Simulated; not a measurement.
## C2H2ClSi (charge +1): geometry relaxation (part 1 of 2)

C2H2ClSi, charge +1, computed with RKS PBE-D4/def2-SVP.

Figures and captions count atoms from 1; the log counts them from 0 in places.

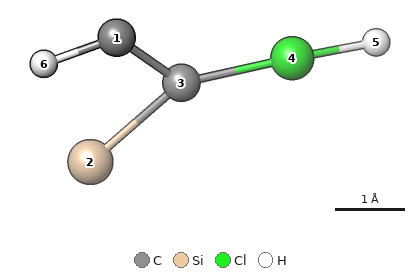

**Figure 1.** The starting structure (ball-and-stick view, seen at an oblique angle; atoms are numbered from 1 in the order of the input).

**Input**
```yaml
crystal:
  periodic: [false, false, false]
  atoms:
    - {symbol: C, position_ang: [0.082854, 0.616469, 0.063119]}
    - {symbol: Si, position_ang: [-1.639632, -0.634030, -0.371799]}
    - {symbol: C, position_ang: [0.133397, -0.726136, -0.028383]}
    - {symbol: Cl, position_ang: [1.433777, -1.742971, 0.150746]}
    - {symbol: H, position_ang: [2.353506, -2.692911, 0.007178]}
    - {symbol: H, position_ang: [-0.891546, 1.158823, -0.087147]}
basis:
  gaussian: {orbitals: def2-SVP}
total_charge: 1
hamiltonian: {xc: pbe, dispersion: d4}
relax: {f_tol: 0.03, max_steps: 250}
```

Command:
```bash
dft run in.yaml --threads 2 --pin off --events-out ev --progress --plain --max-ram 4352MiB
```

**Log**
```
Functional definition: PBE
  name "PBE"
  cite "Perdew, Burke & Ernzerhof, Phys. Rev. Lett. 77, 3865 (1996) doi:10.1103/PhysRevLett.77.3865"
  parent pbe
  parameter kappa = 0.804
  parameter beta = 0.06672455060314922
  exchange = pbe_x(kappa = kappa, mu = beta*pi^2/3)
  correlation = pbe_c(beta = beta)
823 factors; their error is unknown
mean field evaluation 1: about -22453.1776 eV, gradient 8.0e1 eV
mean field evaluation 2: about -22283.2295 eV, gradient 2.0e2 eV
mean field evaluation 4: about -22467.9795 eV, gradient 3.2e1 eV
mean field evaluation 8: about -22472.0092 eV, gradient 3.0e-1 eV
mean field evaluation 16: about -22471.9553 eV, gradient 2.2e-4 eV
mean field -22471.95528409 eV, -825.8291246520 hartree, gradient 3.2e-5 eV, S^2 0.000000; 0 other end points of the search recorded, 0 dependent functions left out
the calculation of the forces begins
reference -22471.95531466 eV, -825.8291257752 hartree; 22, 22 occupied and 52, 52 virtual orbitals, 823 factors
relax step   1: F+E_penalty+E_count = -22472.09622521 eV  Δ(F+E_penalty+E_count) = +0.000e0 eV  max|allowed force component| = 4.767e0 eV/Å  Δτ_max = 0.0000 Å  (28 SCF iters, accepted)
these checks for a lower state are left out or cut short: starts, cluster_reference, orbital_swaps, neighbouring_geometries, increment
823 factors; their error is unknown
mean field -22472.86319602 eV, -825.8624897999 hartree, gradient 1.8e-5 eV, S^2 0.000000; 0 other end points of the search recorded, 0 dependent functions left out
[... from here on the field's lines of each further geometry are left out, up to the last ...]
relax step   2: F+E_penalty+E_count = -22473.00289004 eV  Δ(F+E_penalty+E_count) = -9.067e-1 eV  max|allowed force component| = 3.224e0 eV/Å  Δτ_max = 0.1545 Å  (36 SCF iters, accepted)
relax step   3: F+E_penalty+E_count = -22473.93088199 eV  Δ(F+E_penalty+E_count) = -9.280e-1 eV  max|allowed force component| = 2.529e0 eV/Å  Δτ_max = 0.1975 Å  (36 SCF iters, accepted)
relax step   4: F+E_penalty+E_count = -22474.60652584 eV  Δ(F+E_penalty+E_count) = -6.756e-1 eV  max|allowed force component| = 2.605e0 eV/Å  Δτ_max = 0.1983 Å  (36 SCF iters, accepted)
relax step   5: F+E_penalty+E_count = -22475.36855607 eV  Δ(F+E_penalty+E_count) = -7.620e-1 eV  max|allowed force component| = 1.079e0 eV/Å  Δτ_max = 0.2000 Å  (34 SCF iters, accepted)
relax step   6: F+E_penalty+E_count = -22475.54913996 eV  Δ(F+E_penalty+E_count) = -1.806e-1 eV  max|allowed force component| = 1.128e0 eV/Å  Δτ_max = 0.1950 Å  (35 SCF iters, accepted)
relax step   7: F+E_penalty+E_count = -22475.55561107 eV  Δ(F+E_penalty+E_count) = -6.471e-3 eV  max|allowed force component| = 7.560e-1 eV/Å  Δτ_max = 0.1955 Å  (36 SCF iters, accepted)
relax step   8: F+E_penalty+E_count = -22475.61771561 eV  Δ(F+E_penalty+E_count) = -6.210e-2 eV  max|allowed force component| = 1.473e-1 eV/Å  Δτ_max = 0.1995 Å  (37 SCF iters, accepted)
relax step   9: F+E_penalty+E_count = -22475.62720506 eV  Δ(F+E_penalty+E_count) = -9.489e-3 eV  max|allowed force component| = 4.964e-1 eV/Å  Δτ_max = 0.1965 Å  (29 SCF iters, accepted)
relax step  10: F+E_penalty+E_count = -22475.62502689 eV  Δ(F+E_penalty+E_count) = +2.178e-3 eV  max|allowed force component| = 6.778e-1 eV/Å  Δτ_max = 0.1326 Å  (37 SCF iters, rejected (line search))
relax step  11: F+E_penalty+E_count = -22475.65101490 eV  Δ(F+E_penalty+E_count) = -2.381e-2 eV  max|allowed force component| = 1.984e-1 eV/Å  Δτ_max = 0.0663 Å  (29 SCF iters, accepted)
relax step  12: F+E_penalty+E_count = -22475.66203823 eV  Δ(F+E_penalty+E_count) = -1.102e-2 eV  max|allowed force component| = 1.203e-1 eV/Å  Δτ_max = 0.0602 Å  (30 SCF iters, accepted)
relax step  13: F+E_penalty+E_count = -22475.66517032 eV  Δ(F+E_penalty+E_count) = -3.132e-3 eV  max|allowed force component| = 5.828e-2 eV/Å  Δτ_max = 0.0337 Å  (29 SCF iters, accepted)
relax step  14: F+E_penalty+E_count = -22475.66804402 eV  Δ(F+E_penalty+E_count) = -2.874e-3 eV  max|allowed force component| = 6.683e-2 eV/Å  Δτ_max = 0.0858 Å  (30 SCF iters, accepted)
relax step  15: F+E_penalty+E_count = -22475.61463405 eV  Δ(F+E_penalty+E_count) = +5.341e-2 eV  max|allowed force component| = 1.317e0 eV/Å  Δτ_max = 0.1952 Å  (36 SCF iters, rejected (line search))
relax step  16: F+E_penalty+E_count = -22475.67066955 eV  Δ(F+E_penalty+E_count) = -2.626e-3 eV  max|allowed force component| = 8.851e-2 eV/Å  Δτ_max = 0.0927 Å  (29 SCF iters, accepted)
relax step  17: F+E_penalty+E_count = -22475.66929657 eV  Δ(F+E_penalty+E_count) = +1.373e-3 eV  max|allowed force component| = 4.156e-1 eV/Å  Δτ_max = 0.0966 Å  (29 SCF iters, rejected (line search))
relax step  18: F+E_penalty+E_count = -22475.67260583 eV  Δ(F+E_penalty+E_count) = -1.936e-3 eV  max|allowed force component| = 5.115e-2 eV/Å  Δτ_max = 0.0483 Å  (30 SCF iters, accepted)
relax step  19: F+E_penalty+E_count = -22475.67411355 eV  Δ(F+E_penalty+E_count) = -1.508e-3 eV  max|allowed force component| = 1.292e-1 eV/Å  Δτ_max = 0.0496 Å  (30 SCF iters, accepted)
relax step  20: F+E_penalty+E_count = -22475.67526488 eV  Δ(F+E_penalty+E_count) = -1.151e-3 eV  max|allowed force component| = 2.294e-1 eV/Å  Δτ_max = 0.0744 Å  (30 SCF iters, accepted)
relax step  21: F+E_penalty+E_count = -22475.67690974 eV  Δ(F+E_penalty+E_count) = -1.645e-3 eV  max|allowed force component| = 2.605e-1 eV/Å  Δτ_max = 0.0858 Å  (29 SCF iters, accepted)
relax step  22: F+E_penalty+E_count = -22475.68134437 eV  Δ(F+E_penalty+E_count) = -4.435e-3 eV  max|allowed force component| = 8.949e-2 eV/Å  Δτ_max = 0.0486 Å  (30 SCF iters, accepted)
relax step  23: F+E_penalty+E_count = -22475.59909228 eV  Δ(F+E_penalty+E_count) = +8.225e-2 eV  max|allowed force component| = 1.121e0 eV/Å  Δτ_max = 0.2000 Å  (36 SCF iters, rejected (line search))
relax step  24: F+E_penalty+E_count = -22475.68506857 eV  Δ(F+E_penalty+E_count) = -3.724e-3 eV  max|allowed force component| = 3.506e-2 eV/Å  Δτ_max = 0.1000 Å  (29 SCF iters, accepted)
relax step  25: F+E_penalty+E_count = -22475.68019092 eV  Δ(F+E_penalty+E_count) = +4.878e-3 eV  max|allowed force component| = 4.465e-1 eV/Å  Δτ_max = 0.0925 Å  (30 SCF iters, rejected (line search))
relax step  26: F+E_penalty+E_count = -22475.68569280 eV  Δ(F+E_penalty+E_count) = -6.242e-4 eV  max|allowed force component| = 1.104e-1 eV/Å  Δτ_max = 0.0451 Å  (30 SCF iters, accepted)
relax step  27: F+E_penalty+E_count = -22475.68606339 eV  Δ(F+E_penalty+E_count) = -3.706e-4 eV  max|allowed force component| = 9.576e-2 eV/Å  Δτ_max = 0.0441 Å  (30 SCF iters, accepted)
relax step  28: F+E_penalty+E_count = -22475.68663845 eV  Δ(F+E_penalty+E_count) = -5.751e-4 eV  max|allowed force component| = 3.839e-2 eV/Å  Δτ_max = 0.0249 Å  (30 SCF iters, accepted)
the calculation of the forces begins
reference -22475.55792243 eV, -825.9615191691 hartree; 22, 22 occupied and 52, 52 virtual orbitals, 823 factors
relax step  29: F+E_penalty+E_count = -22475.68673382 eV  Δ(F+E_penalty+E_count) = -9.537e-5 eV  max|allowed force component| = 1.566e-2 eV/Å  Δτ_max = 0.0112 Å  (31 SCF iters, accepted)
```

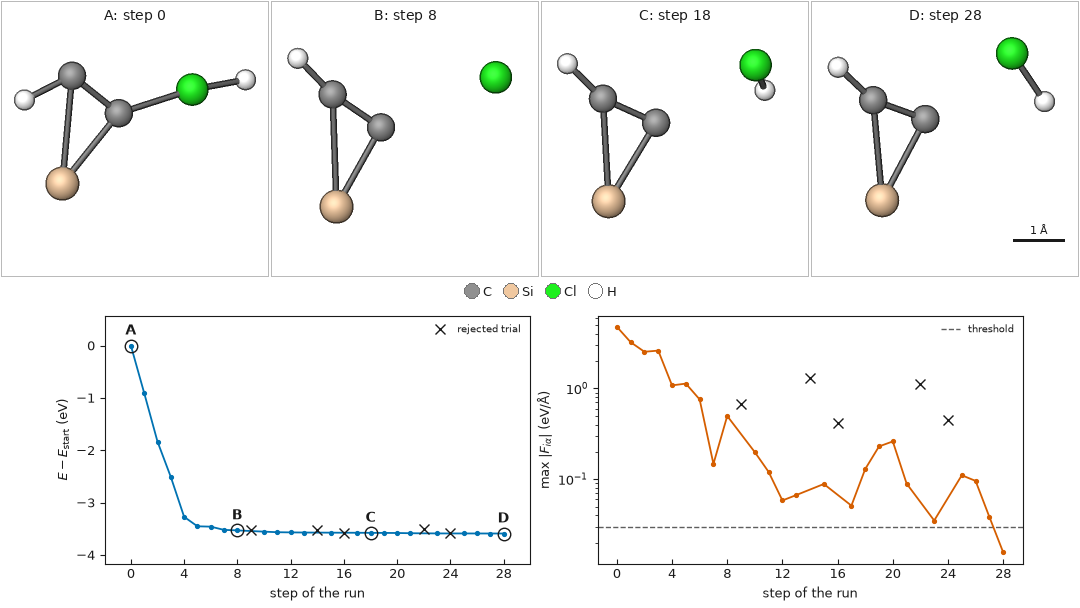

**Figure 2.** Frames of the relaxation (ball-and-stick view, seen at a tilt) above the curves, on which the letters mark them (the first geometry is step 0 here and step 1 in the log).

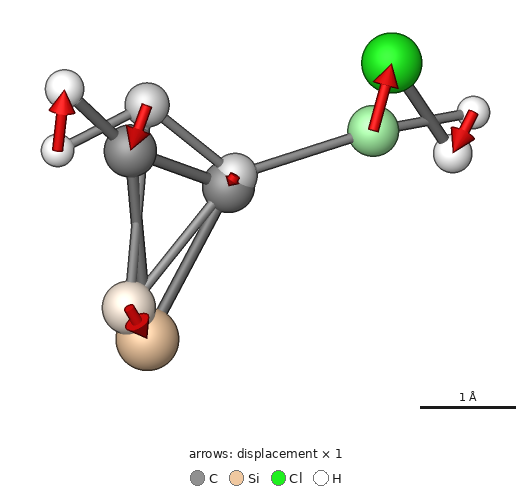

**Figure 3.** Start (faint) and end (solid) with the displacements as red arrows, at true length (ball-and-stick view, seen at a tilt). The two geometries are laid on each other by the best rigid fit. The atom that moves furthest after the best rigid fit is Cl4 (0.74 Å). Largest moves by element: Cl 0.74 Å, H 0.67 Å, C 0.52 Å, Si 0.44 Å. Among the contacts that change: C3–Cl4 1.660 → 2.251 Å, C1–Si2 2.173 → 2.071 Å, C1–C3 1.347 → 1.288 Å, C1–H6 1.125 → 1.098 Å. Bonds break: C3–Cl4 (1.66 → 2.25 Å). Among the angles that change: Si2–C1–H6 64.2° → 139.7°, C3–C1–H6 120.3° → 159.8°, Si2–C1–C3 56.1° → 60.5°. Over 28 geometry steps the energy falls by 3.591 eV. The largest force component goes from 4.8 to 0.016 eV/Å. The line search rejected the trial steps at points 9, 14, 16, 22, 24 (counted from 0) and went back. (Atoms are counted from 1 in the order of the input.)

```
823 factors; their error is unknown
mean field -22475.55789197 eV, -825.9615180497 hartree, gradient 1.7e-5 eV, S^2 0.000000; 1 other end points of the search recorded, 0 dependent functions left out
the calculation of the forces begins
reference -22475.55792243 eV, -825.9615191691 hartree; 22, 22 occupied and 52, 52 virtual orbitals, 823 factors
Total energy: -22475.68676428 eV, -825.9662540197 hartree
Atom 0 at    -0.382109     0.467696     0.011283 Å, force     0.006580    -0.015662    -0.001347 eV/Å
Atom 1 at    -1.654758    -0.937542    -0.821462 Å, force    -0.003186    -0.000357    -0.001678 eV/Å
Atom 2 at     0.025190    -0.744638    -0.142125 Å, force     0.000065     0.015611     0.003808 eV/Å
Atom 3 at     2.047081    -1.561818     0.415756 Å, force    -0.003074     0.000078    -0.002396 eV/Å
Atom 4 at     1.810227    -2.775338    -0.013388 Å, force     0.001007    -0.000508     0.001427 eV/Å
Atom 5 at    -0.373274     1.530884     0.283650 Å, force    -0.001391     0.000838     0.000186 eV/Å
Dipole moment:    -0.395061     0.003508    -0.154934 e Å
```

**Trajectory as extended XYZ (Å, eV, eV/Å), 29 frames, from step=1 to step=29**
```
6
Properties=species:S:1:pos:R:3:forces:R:3 step=1 energy=-22472.09623
C     0.0829    0.6165    0.0631   -0.4828  -1.9913  -0.4530
Si   -1.6396   -0.6340   -0.3718   -0.1601  -0.7825  -0.0384
C     0.1334   -0.7261   -0.0284   -4.7667   4.7151  -1.1623
Cl    1.4338   -1.7430    0.1507    3.6763  -2.3995   1.9047
H     2.3535   -2.6929    0.0072    0.8467  -0.7068  -0.6711
H    -0.8915    1.1588   -0.0871    0.8865   1.1650   0.4200
6
Properties=species:S:1:pos:R:3:forces:R:3 step=2 energy=-22473.00289
C     0.0703    0.5757   -0.0022   -1.7034  -0.7579  -0.2700
Si   -1.7097   -0.6645   -0.3814   -0.0455  -0.5094  -0.0141
C     0.0679   -0.7480   -0.0916   -2.5938   3.2244  -1.2409
Cl    1.4156   -1.8052    0.2422    2.5953  -2.4805   2.0572
H     2.4537   -2.6594   -0.0145    0.1984   0.2035  -0.7371
H    -0.8255    1.2806   -0.0188    1.5490   0.3199   0.2049
6
Properties=species:S:1:pos:R:3:forces:R:3 step=3 energy=-22473.93088
C     0.0210    0.5455   -0.0361   -2.3776   0.9099  -0.0695
Si   -1.7736   -0.7133   -0.3875    0.1003  -0.3142  -0.0909
C     0.0127   -0.7446   -0.1883   -0.9799   1.0350  -0.6339
Cl    1.4122   -1.8994    0.4158    2.5294  -2.1141   0.6191
H     2.5423   -2.6210   -0.0890   -1.2398   1.0167   0.1627
H    -0.7423    1.4120    0.0187    1.9676  -0.5334   0.0126
6
Properties=species:S:1:pos:R:3:forces:R:3 step=4 energy=-22474.60653
C    -0.0726    0.5336   -0.0590   -2.4969   1.2238  -0.0014
Si   -1.8354   -0.7973   -0.4343    0.1294  -0.0887  -0.0916
C    -0.0604   -0.7481   -0.1997   -0.2886   0.8611  -0.2395
Cl    1.4778   -1.9915    0.5570    2.6049  -1.6488  -0.5491
H     2.5778   -2.5801   -0.1664   -1.8024   1.0466   0.9827
H    -0.6148    1.5628    0.0362    1.8537  -1.3940  -0.1011
6
Properties=species:S:1:pos:R:3:forces:R:3 step=5 energy=-22475.36856
C    -0.2288    0.6053   -0.0657   -1.0786   0.0553  -0.0318
Si   -1.8625   -0.8994   -0.4880    0.2800   0.0398   0.0139
C    -0.1127   -0.6563   -0.1450   -0.2312  -0.0519  -0.2497
Cl    1.6178   -2.1251    0.6075    0.9437  -0.5587  -0.1205
H     2.5767   -2.6043   -0.1964   -0.6123   0.4029   0.3433
H    -0.5182    1.6590    0.0214    0.6985   0.1126   0.0448
6
Properties=species:S:1:pos:R:3:forces:R:3 step=6 energy=-22475.54914
C    -0.3238    0.6091   -0.0995   -0.4316   1.1283   0.2043
Si   -1.9159   -0.9314   -0.5131    0.0485  -0.0237  -0.0494
C    -0.1737   -0.6422   -0.1960    0.1038  -0.4882  -0.0021
Cl    1.7363   -2.2119    0.7357    0.3788  -0.0941  -0.4388
H     2.5598   -2.5576   -0.2474   -0.4331   0.2192   0.4215
H    -0.4102    1.7133    0.0540    0.3336  -0.7415  -0.1355
```

Run time: the run behind this (6 atoms in its input) took 30 s on 2 threads of Arm Neoverse V2. The host was shared, and the program was a development build.
